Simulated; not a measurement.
# Electron bands of TiSeS

A single layer of TiSeS with a hexagonal cell, 3.0 Å from its lowest to its highest nuclei; a = 3.473 Å in the plane. The plot shows bands taken from a PBE calculation by the program (a plane-wave cutoff of 420 eV and 9 × 9 × 1 k-points). Zero is the Fermi level.

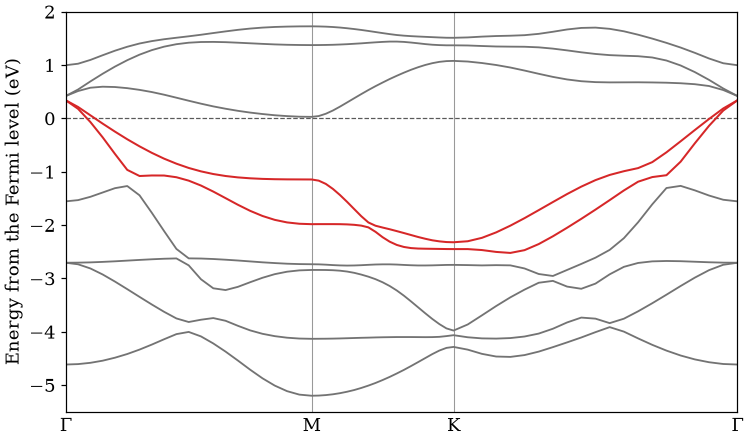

There is no gap: two bands pass through the Fermi level on the path. The lowest of them runs from −2.52 eV between K and Γ (about 20 % of the way from K) to 0.34 eV at Γ. Another, higher up, runs from −2.33 eV at K to 0.34 eV at Γ. The run leaves out spin–orbit coupling, which splits some of these bands by up to a few tenths of an eV.

Measured cost: 7.9 s on 4 threads of AMD EPYC 7R43 (Zen 3), shared host (SCF and bands, PBE, TiSeS, 3 atoms, k-mesh 9×9×1, cutoff 420 eV).
